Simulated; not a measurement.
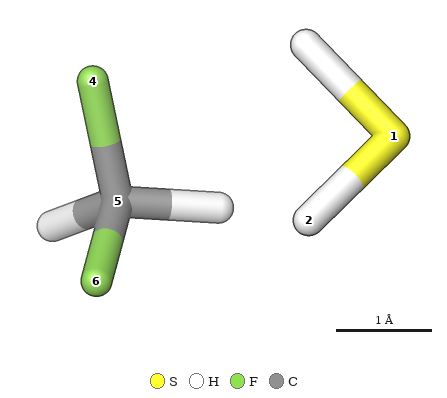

Fig. 1: The starting structure (stick view, seen at a tilt; atoms are numbered from 1 in the order of the input). Bond lengths as drawn: C–F 1.35 Å, C–H 1.09 Å and H–S 1.34 Å.

## Molecular dynamics of CH$_{4}$F$_{2}$S (part 1 of 2)

System: CH$_{4}$F$_{2}$S.
Method: RKS PBE0-D4/def2-SVP.

Figures and captions count atoms from 1; the log counts them from 0 in places.

Input file:
```yaml
crystal:
  periodic: [false, false, false]
  atoms:
    - {symbol: S, position_ang: [-0.581758, -0.125207, -2.353396]}
    - {symbol: H, position_ang: [-0.398610, -1.240950, -1.630051]}
    - {symbol: H, position_ang: [0.602803, 0.374460, -1.968133]}
    - {symbol: F, position_ang: [1.175712, 0.725117, 0.713406]}
    - {symbol: C, position_ang: [0.017409, 0.241221, 1.221689]}
    - {symbol: F, position_ang: [0.029831, -1.107089, 1.095156]}
    - {symbol: H, position_ang: [-0.030404, 0.492641, 2.284241]}
    - {symbol: H, position_ang: [-0.814784, 0.639807, 0.637087]}
basis:
  gaussian: {orbitals: def2-SVP}
hamiltonian: {xc: pbe0, dispersion: d4}
md: {n_steps: 80, timestep: 1.0, temperature: 1500, ensemble: nve, seed: 798, initial_velocities: maxwell_boltzmann}
```

Launch command:
```bash
dft run in.yaml --threads 4 --pin off --events-out ev --progress --plain --max-ram 9574MiB
```

Log:
```
Functional definition: PBE0
  name "PBE0"
  cite "Adamo & Barone, J. Chem. Phys. 110, 6158 (1999) doi:10.1063/1.478522"
  cite "Perdew, Burke & Ernzerhof, Phys. Rev. Lett. 77, 3865 (1996) doi:10.1103/PhysRevLett.77.3865"
  parent pbe
  parameter a = 0.25
  parameter kappa = 0.804
  parameter beta = 0.06672455060314922
  exchange = (1 - a)*pbe_x(kappa = kappa, mu = beta*pi^2/3) + a*exact_x
  correlation = pbe_c(beta = beta)
842 factors; integrals over basis functions are off by at most 3.0e-4 eV
mean field evaluation 1: about -17351.2997 eV, gradient 2.5e1 eV
mean field evaluation 2: about -17351.3582 eV, gradient 2.6e1 eV
mean field evaluation 4: about -17352.3340 eV, gradient 8.2e-1 eV
mean field evaluation 8: about -17352.3627 eV, gradient 8.8e-3 eV
mean field -17352.36271660 eV, -637.6875679811 hartree, gradient 1.9e-5 eV, S^2 0.000000; 0 other end points of the search recorded, 0 dependent functions left out
the calculation of the forces begins
reference -17352.36273572 eV, -637.6875686839 hartree; 22, 22 occupied and 58, 58 virtual orbitals, 842 factors
md step     0: t =     0.00 fs  T =  1500.0 K  F+E_penalty+E_count = -17352.44440738 eV  E_kin = 1.163340 eV  conserved = -17351.28106739 eV  (24 SCF iters)
these checks for a lower state are left out or cut short: starts, cluster_reference, orbital_swaps, neighbouring_geometries, increment
842 factors; integrals over basis functions are off by at most 2.9e-4 eV
mean field evaluation 16: about -17352.2717 eV, gradient 4.3e-2 eV
mean field -17352.30015331 eV, -637.6852688226 hartree, gradient 1.9e-5 eV, S^2 0.000000; 0 other end points of the search recorded, 0 dependent functions left out
the calculation of the forces begins
reference -17352.30017242 eV, -637.6852695249 hartree; 22, 22 occupied and 58, 58 virtual orbitals, 842 factors
md step     1: t =     1.00 fs  T =  1424.2 K  F+E_penalty+E_count = -17352.38149188 eV  E_kin = 1.104529 eV  conserved = -17351.27696266 eV  (28 SCF iters, 3 dispersion substeps)
[... from here on the SCF iterations and repeated set-up lines of each step are left out, up to the last step ...]
md step     2: t =     2.00 fs  T =  1280.4 K  F+E_penalty+E_count = -17352.26625527 eV  E_kin = 0.993049 eV  conserved = -17351.27320667 eV  (28 SCF iters, 3 dispersion substeps)
md step     3: t =     3.00 fs  T =  1134.6 K  F+E_penalty+E_count = -17352.15421289 eV  E_kin = 0.879971 eV  conserved = -17351.27424181 eV  (28 SCF iters, 3 dispersion substeps)
md step     4: t =     4.00 fs  T =   988.7 K  F+E_penalty+E_count = -17352.04094596 eV  E_kin = 0.766769 eV  conserved = -17351.27417667 eV  (28 SCF iters, 3 dispersion substeps)
md step     5: t =     5.00 fs  T =   849.9 K  F+E_penalty+E_count = -17351.93050094 eV  E_kin = 0.659141 eV  conserved = -17351.27136020 eV  (28 SCF iters, 3 dispersion substeps)
md step     6: t =     6.00 fs  T =   766.5 K  F+E_penalty+E_count = -17351.86337213 eV  E_kin = 0.594432 eV  conserved = -17351.26893978 eV  (28 SCF iters, 3 dispersion substeps)
md step     7: t =     7.00 fs  T =   782.1 K  F+E_penalty+E_count = -17351.87552302 eV  E_kin = 0.606598 eV  conserved = -17351.26892457 eV  (28 SCF iters, 3 dispersion substeps)
md step     8: t =     8.00 fs  T =   895.4 K  F+E_penalty+E_count = -17351.96595915 eV  E_kin = 0.694435 eV  conserved = -17351.27152401 eV  (28 SCF iters, 3 dispersion substeps)
md step     9: t =     9.00 fs  T =  1053.0 K  F+E_penalty+E_count = -17352.09229755 eV  E_kin = 0.816694 eV  conserved = -17351.27560309 eV  (29 SCF iters, 3 dispersion substeps)
md step    10: t =    10.00 fs  T =  1176.4 K  F+E_penalty+E_count = -17352.19059890 eV  E_kin = 0.912401 eV  conserved = -17351.27819786 eV  (28 SCF iters, 3 dispersion substeps)
md step    11: t =    11.00 fs  T =  1219.6 K  F+E_penalty+E_count = -17352.22208265 eV  E_kin = 0.945872 eV  conserved = -17351.27621025 eV  (28 SCF iters, 3 dispersion substeps)
md step    12: t =    12.00 fs  T =  1211.3 K  F+E_penalty+E_count = -17352.21261078 eV  E_kin = 0.939418 eV  conserved = -17351.27319301 eV  (28 SCF iters, 3 dispersion substeps)
md step    13: t =    13.00 fs  T =  1193.8 K  F+E_penalty+E_count = -17352.20106228 eV  E_kin = 0.925881 eV  conserved = -17351.27518166 eV  (28 SCF iters, 3 dispersion substeps)
md step    14: t =    14.00 fs  T =  1143.5 K  F+E_penalty+E_count = -17352.16443819 eV  E_kin = 0.886871 eV  conserved = -17351.27756702 eV  (28 SCF iters, 3 dispersion substeps)
md step    15: t =    15.00 fs  T =  1027.9 K  F+E_penalty+E_count = -17352.07292205 eV  E_kin = 0.797177 eV  conserved = -17351.27574464 eV  (28 SCF iters, 3 dispersion substeps)
md step    16: t =    16.00 fs  T =   878.8 K  F+E_penalty+E_count = -17351.95362877 eV  E_kin = 0.681599 eV  conserved = -17351.27202936 eV  (28 SCF iters, 3 dispersion substeps)
md step    17: t =    17.00 fs  T =   766.2 K  F+E_penalty+E_count = -17351.86368497 eV  E_kin = 0.594237 eV  conserved = -17351.26944830 eV  (25 SCF iters, 3 dispersion substeps)
md step    18: t =    18.00 fs  T =   741.0 K  F+E_penalty+E_count = -17351.84407794 eV  E_kin = 0.574704 eV  conserved = -17351.26937387 eV  (28 SCF iters, 3 dispersion substeps)
md step    19: t =    19.00 fs  T =   804.9 K  F+E_penalty+E_count = -17351.89615181 eV  E_kin = 0.624271 eV  conserved = -17351.27188049 eV  (28 SCF iters, 3 dispersion substeps)
md step    20: t =    20.00 fs  T =   910.0 K  F+E_penalty+E_count = -17351.98108736 eV  E_kin = 0.705745 eV  conserved = -17351.27534202 eV  (29 SCF iters, 3 dispersion substeps)
md step    21: t =    21.00 fs  T =   994.1 K  F+E_penalty+E_count = -17352.04730315 eV  E_kin = 0.770981 eV  conserved = -17351.27632182 eV  (28 SCF iters, 3 dispersion substeps)
md step    22: t =    22.00 fs  T =  1038.1 K  F+E_penalty+E_count = -17352.07927283 eV  E_kin = 0.805113 eV  conserved = -17351.27416012 eV  (28 SCF iters, 3 dispersion substeps)
md step    23: t =    23.00 fs  T =  1067.5 K  F+E_penalty+E_count = -17352.10194061 eV  E_kin = 0.827932 eV  conserved = -17351.27400862 eV  (28 SCF iters, 3 dispersion substeps)
md step    24: t =    24.00 fs  T =  1083.3 K  F+E_penalty+E_count = -17352.11626512 eV  E_kin = 0.840199 eV  conserved = -17351.27606643 eV  (28 SCF iters, 3 dispersion substeps)
md step    25: t =    25.00 fs  T =  1056.9 K  F+E_penalty+E_count = -17352.09573711 eV  E_kin = 0.819662 eV  conserved = -17351.27607549 eV  (28 SCF iters, 3 dispersion substeps)
md step    26: t =    26.00 fs  T =   988.1 K  F+E_penalty+E_count = -17352.04046028 eV  E_kin = 0.766338 eV  conserved = -17351.27412274 eV  (28 SCF iters, 3 dispersion substeps)
md step    27: t =    27.00 fs  T =   915.0 K  F+E_penalty+E_count = -17351.98142885 eV  E_kin = 0.709631 eV  conserved = -17351.27179757 eV  (28 SCF iters, 3 dispersion substeps)
md step    28: t =    28.00 fs  T =   885.4 K  F+E_penalty+E_count = -17351.95710455 eV  E_kin = 0.686693 eV  conserved = -17351.27041176 eV  (28 SCF iters, 3 dispersion substeps)
md step    29: t =    29.00 fs  T =   927.7 K  F+E_penalty+E_count = -17351.99074734 eV  E_kin = 0.719464 eV  conserved = -17351.27128299 eV  (28 SCF iters, 3 dispersion substeps)
md step    30: t =    30.00 fs  T =  1024.9 K  F+E_penalty+E_count = -17352.06972416 eV  E_kin = 0.794835 eV  conserved = -17351.27488885 eV  (27 SCF iters, 3 dispersion substeps)
md step    31: t =    31.00 fs  T =  1111.9 K  F+E_penalty+E_count = -17352.14121035 eV  E_kin = 0.862330 eV  conserved = -17351.27888074 eV  (28 SCF iters, 3 dispersion substeps)
md step    32: t =    32.00 fs  T =  1127.9 K  F+E_penalty+E_count = -17352.15249711 eV  E_kin = 0.874782 eV  conserved = -17351.27771485 eV  (28 SCF iters, 3 dispersion substeps)
md step    33: t =    33.00 fs  T =  1099.8 K  F+E_penalty+E_count = -17352.12546347 eV  E_kin = 0.852924 eV  conserved = -17351.27253970 eV  (28 SCF iters, 3 dispersion substeps)
md step    34: t =    34.00 fs  T =  1098.9 K  F+E_penalty+E_count = -17352.12663844 eV  E_kin = 0.852291 eV  conserved = -17351.27434757 eV  (28 SCF iters, 3 dispersion substeps)
md step    35: t =    35.00 fs  T =  1097.5 K  F+E_penalty+E_count = -17352.12974483 eV  E_kin = 0.851205 eV  conserved = -17351.27854014 eV  (25 SCF iters, 3 dispersion substeps)
md step    36: t =    36.00 fs  T =  1027.7 K  F+E_penalty+E_count = -17352.07312475 eV  E_kin = 0.797060 eV  conserved = -17351.27606479 eV  (28 SCF iters, 3 dispersion substeps)
md step    37: t =    37.00 fs  T =   917.9 K  F+E_penalty+E_count = -17351.98319612 eV  E_kin = 0.711886 eV  conserved = -17351.27131026 eV  (28 SCF iters, 3 dispersion substeps)
md step    38: t =    38.00 fs  T =   849.1 K  F+E_penalty+E_count = -17351.92780142 eV  E_kin = 0.658510 eV  conserved = -17351.26929161 eV  (28 SCF iters, 3 dispersion substeps)
md step    39: t =    39.00 fs  T =   865.1 K  F+E_penalty+E_count = -17351.94122904 eV  E_kin = 0.670943 eV  conserved = -17351.27028637 eV  (28 SCF iters, 3 dispersion substeps)
md step    40: t =    40.00 fs  T =   952.2 K  F+E_penalty+E_count = -17352.01181613 eV  E_kin = 0.738493 eV  conserved = -17351.27332322 eV  (28 SCF iters, 3 dispersion substeps)
md step    41: t =    41.00 fs  T =  1054.0 K  F+E_penalty+E_count = -17352.09489596 eV  E_kin = 0.817471 eV  conserved = -17351.27742446 eV  (27 SCF iters, 3 dispersion substeps)
md step    42: t =    42.00 fs  T =  1101.3 K  F+E_penalty+E_count = -17352.13326478 eV  E_kin = 0.854089 eV  conserved = -17351.27917627 eV  (29 SCF iters, 3 dispersion substeps)
md step    43: t =    43.00 fs  T =  1078.1 K  F+E_penalty+E_count = -17352.11096852 eV  E_kin = 0.836155 eV  conserved = -17351.27481391 eV  (28 SCF iters, 3 dispersion substeps)
md step    44: t =    44.00 fs  T =  1058.5 K  F+E_penalty+E_count = -17352.09291677 eV  E_kin = 0.820957 eV  conserved = -17351.27196022 eV  (28 SCF iters, 3 dispersion substeps)
md step    45: t =    45.00 fs  T =  1079.6 K  F+E_penalty+E_count = -17352.11481650 eV  E_kin = 0.837312 eV  conserved = -17351.27750402 eV  (27 SCF iters, 3 dispersion substeps)
md step    46: t =    46.00 fs  T =  1058.1 K  F+E_penalty+E_count = -17352.10072305 eV  E_kin = 0.820592 eV  conserved = -17351.28013075 eV  (28 SCF iters, 3 dispersion substeps)
md step    47: t =    47.00 fs  T =   940.1 K  F+E_penalty+E_count = -17352.00500630 eV  E_kin = 0.729103 eV  conserved = -17351.27590373 eV  (28 SCF iters, 3 dispersion substeps)
md step    48: t =    48.00 fs  T =   785.7 K  F+E_penalty+E_count = -17351.87974324 eV  E_kin = 0.609344 eV  conserved = -17351.27039935 eV  (28 SCF iters, 3 dispersion substeps)
md step    49: t =    49.00 fs  T =   691.6 K  F+E_penalty+E_count = -17351.80381433 eV  E_kin = 0.536393 eV  conserved = -17351.26742091 eV  (28 SCF iters, 3 dispersion substeps)
md step    50: t =    50.00 fs  T =   713.9 K  F+E_penalty+E_count = -17351.82184483 eV  E_kin = 0.553694 eV  conserved = -17351.26815118 eV  (28 SCF iters, 3 dispersion substeps)
md step    51: t =    51.00 fs  T =   839.8 K  F+E_penalty+E_count = -17351.92341537 eV  E_kin = 0.651318 eV  conserved = -17351.27209733 eV  (28 SCF iters, 3 dispersion substeps)
md step    52: t =    52.00 fs  T =   996.3 K  F+E_penalty+E_count = -17352.05021145 eV  E_kin = 0.772722 eV  conserved = -17351.27748989 eV  (28 SCF iters, 3 dispersion substeps)
md step    53: t =    53.00 fs  T =  1090.8 K  F+E_penalty+E_count = -17352.12635858 eV  E_kin = 0.846013 eV  conserved = -17351.28034545 eV  (25 SCF iters, 3 dispersion substeps)
md step    54: t =    54.00 fs  T =  1089.8 K  F+E_penalty+E_count = -17352.12135635 eV  E_kin = 0.845185 eV  conserved = -17351.27617163 eV  (28 SCF iters, 3 dispersion substeps)
md step    55: t =    55.00 fs  T =  1069.8 K  F+E_penalty+E_count = -17352.10147362 eV  E_kin = 0.829724 eV  conserved = -17351.27174914 eV  (28 SCF iters, 3 dispersion substeps)
md step    56: t =    56.00 fs  T =  1097.4 K  F+E_penalty+E_count = -17352.12724910 eV  E_kin = 0.851066 eV  conserved = -17351.27618322 eV  (28 SCF iters, 3 dispersion substeps)
md step    57: t =    57.00 fs  T =  1109.5 K  F+E_penalty+E_count = -17352.14026032 eV  E_kin = 0.860476 eV  conserved = -17351.27978406 eV  (29 SCF iters, 3 dispersion substeps)
md step    58: t =    58.00 fs  T =  1038.5 K  F+E_penalty+E_count = -17352.08264997 eV  E_kin = 0.805442 eV  conserved = -17351.27720844 eV  (29 SCF iters, 3 dispersion substeps)
md step    59: t =    59.00 fs  T =   914.5 K  F+E_penalty+E_count = -17351.98216730 eV  E_kin = 0.709262 eV  conserved = -17351.27290563 eV  (28 SCF iters, 3 dispersion substeps)
md step    60: t =    60.00 fs  T =   812.1 K  F+E_penalty+E_count = -17351.89958304 eV  E_kin = 0.629802 eV  conserved = -17351.26978148 eV  (28 SCF iters, 3 dispersion substeps)
md step    61: t =    61.00 fs  T =   788.8 K  F+E_penalty+E_count = -17351.88061032 eV  E_kin = 0.611780 eV  conserved = -17351.26883006 eV  (28 SCF iters, 3 dispersion substeps)
md step    62: t =    62.00 fs  T =   857.5 K  F+E_penalty+E_count = -17351.93625189 eV  E_kin = 0.665047 eV  conserved = -17351.27120449 eV  (28 SCF iters, 3 dispersion substeps)
md step    63: t =    63.00 fs  T =   970.0 K  F+E_penalty+E_count = -17352.02837748 eV  E_kin = 0.752295 eV  conserved = -17351.27608217 eV  (28 SCF iters, 3 dispersion substeps)
md step    64: t =    64.00 fs  T =  1045.2 K  F+E_penalty+E_count = -17352.08856577 eV  E_kin = 0.810589 eV  conserved = -17351.27797701 eV  (28 SCF iters, 3 dispersion substeps)
md step    65: t =    65.00 fs  T =  1059.5 K  F+E_penalty+E_count = -17352.09582392 eV  E_kin = 0.821724 eV  conserved = -17351.27410024 eV  (28 SCF iters, 3 dispersion substeps)
md step    66: t =    66.00 fs  T =  1069.1 K  F+E_penalty+E_count = -17352.10286223 eV  E_kin = 0.829170 eV  conserved = -17351.27369188 eV  (28 SCF iters, 3 dispersion substeps)
md step    67: t =    67.00 fs  T =  1081.7 K  F+E_penalty+E_count = -17352.11703256 eV  E_kin = 0.838896 eV  conserved = -17351.27813632 eV  (28 SCF iters, 3 dispersion substeps)
md step    68: t =    68.00 fs  T =  1036.0 K  F+E_penalty+E_count = -17352.08148350 eV  E_kin = 0.803446 eV  conserved = -17351.27803785 eV  (28 SCF iters, 3 dispersion substeps)
md step    69: t =    69.00 fs  T =   927.6 K  F+E_penalty+E_count = -17351.99345168 eV  E_kin = 0.719447 eV  conserved = -17351.27400437 eV  (28 SCF iters, 3 dispersion substeps)
md step    70: t =    70.00 fs  T =   821.7 K  F+E_penalty+E_count = -17351.90803109 eV  E_kin = 0.637239 eV  conserved = -17351.27079170 eV  (28 SCF iters, 3 dispersion substeps)
md step    71: t =    71.00 fs  T =   776.4 K  F+E_penalty+E_count = -17351.87223012 eV  E_kin = 0.602132 eV  conserved = -17351.27009788 eV  (25 SCF iters, 3 dispersion substeps)
md step    72: t =    72.00 fs  T =   804.4 K  F+E_penalty+E_count = -17351.89525156 eV  E_kin = 0.623882 eV  conserved = -17351.27137001 eV  (28 SCF iters, 3 dispersion substeps)
md step    73: t =    73.00 fs  T =   878.7 K  F+E_penalty+E_count = -17351.95499028 eV  E_kin = 0.681518 eV  conserved = -17351.27347185 eV  (28 SCF iters, 3 dispersion substeps)
md step    74: t =    74.00 fs  T =   956.2 K  F+E_penalty+E_count = -17352.01679647 eV  E_kin = 0.741594 eV  conserved = -17351.27520199 eV  (28 SCF iters, 3 dispersion substeps)
md step    75: t =    75.00 fs  T =  1006.4 K  F+E_penalty+E_count = -17352.05539010 eV  E_kin = 0.780548 eV  conserved = -17351.27484219 eV  (28 SCF iters, 3 dispersion substeps)
md step    76: t =    76.00 fs  T =  1036.3 K  F+E_penalty+E_count = -17352.07736866 eV  E_kin = 0.803695 eV  conserved = -17351.27367392 eV  (28 SCF iters, 3 dispersion substeps)
md step    77: t =    77.00 fs  T =  1058.4 K  F+E_penalty+E_count = -17352.09709565 eV  E_kin = 0.820834 eV  conserved = -17351.27626141 eV  (28 SCF iters, 3 dispersion substeps)
md step    78: t =    78.00 fs  T =  1036.0 K  F+E_penalty+E_count = -17352.08205687 eV  E_kin = 0.803464 eV  conserved = -17351.27859263 eV  (28 SCF iters, 3 dispersion substeps)
md step    79: t =    79.00 fs  T =   937.9 K  F+E_penalty+E_count = -17352.00335950 eV  E_kin = 0.727393 eV  conserved = -17351.27596687 eV  (28 SCF iters, 3 dispersion substeps)
these checks for a lower state are left out or cut short: starts, cluster_reference, orbital_swaps, neighbouring_geometries, increment
842 factors; integrals over basis functions are off by at most 5.6e-4 eV
mean field -17351.82020046 eV, -637.6676308808 hartree, gradient 2.0e-5 eV, S^2 0.000000; 0 other end points of the search recorded, 0 dependent functions left out
the calculation of the forces begins
reference -17351.82022051 eV, -637.6676316175 hartree; 22, 22 occupied and 58, 58 virtual orbitals, 842 factors
842 factors; integrals over basis functions are off by at most 5.6e-4 eV
mean field evaluation 640: about -17351.7915 eV, gradient 8.2e-1 eV
mean field -17351.82020046 eV, -637.6676308808 hartree, gradient 2.0e-5 eV, S^2 0.000000; 1 other end points of the search recorded, 0 dependent functions left out
the calculation of the forces begins
reference -17351.82022051 eV, -637.6676316175 hartree; 22, 22 occupied and 58, 58 virtual orbitals, 842 factors
md step    80: t =    80.00 fs  T =   808.6 K  F+E_penalty+E_count = -17351.89877633 eV  E_kin = 0.627155 eV  conserved = -17351.27162106 eV  (25 SCF iters, 3 dispersion substeps)
```

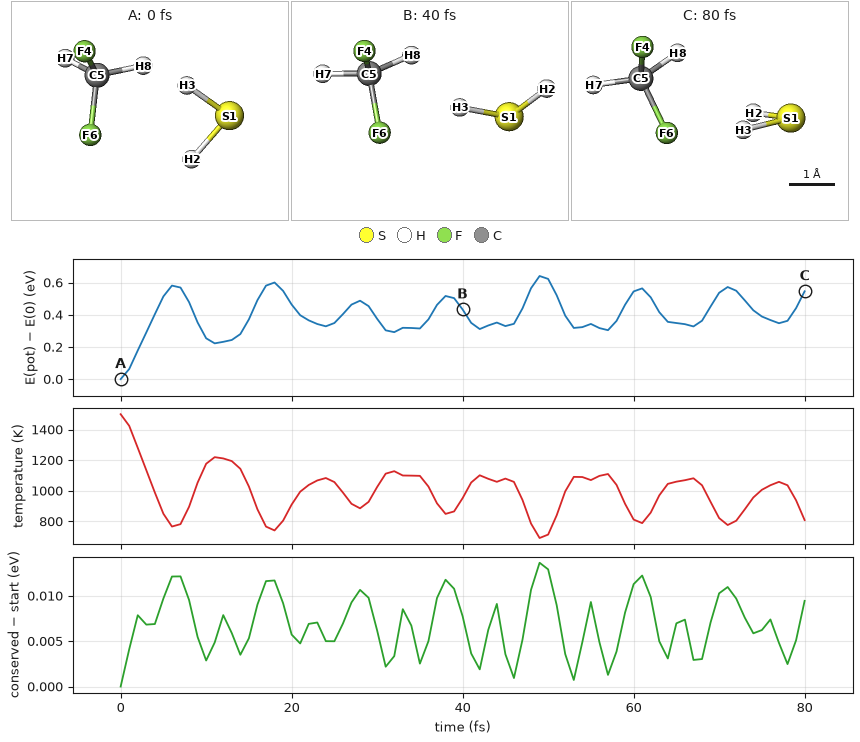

Fig. 2: Frames of the molecular dynamics (ball-and-stick, seen at a tilt) above the curves, on which the letters mark them. The trajectory kept here has 81 frames over 80 fs. The temperature starts at 1500 K, ranges from 692 to 1500 K and averages 964 K over the second half. The potential energy ends 0.546 eV above its first value. The conserved quantity stays within 0.014 eV. After an unweighted best fit of the last frame on the first, the root-mean-square displacement is 0.61 Å.

```
Total energy: -17351.89879638 eV, -637.6705192274 hartree
Atom 0 at    -0.551783    -0.286975    -2.384305 Å, force    -0.280185     0.080813     1.533185 eV/Å
Atom 1 at    -0.869867    -0.238562    -1.004578 Å, force     0.278240    -0.132144    -1.664668 eV/Å
Atom 2 at     0.689358    -0.729862    -2.083239 Å, force    -0.050415     0.031097    -0.056085 eV/Å
Atom 3 at     1.201011     0.865651     0.752529 Å, force     0.194779    -1.364708     0.419197 eV/Å
Atom 4 at     0.240528     0.206272     1.474707 Å, force    -1.338142     1.582676    -1.316836 eV/Å
Atom 5 at    -0.211452    -0.931585     0.877105 Å, force     1.052897    -0.165204     0.070319 eV/Å
Atom 6 at     0.637948    -0.073932     2.499604 Å, force    -0.610806     0.631524    -0.844651 eV/Å
Atom 7 at    -0.639632     0.913309     1.251919 Å, force     0.753631    -0.664054     1.859540 eV/Å
Dipole moment:     0.049901     0.039979     0.642078 e Å
```

Timing: the run behind this (8 atoms in its input) needed 64 s (wall time) on 4 threads of Arm Neoverse V1. The host was shared with other jobs. The program was a development build.
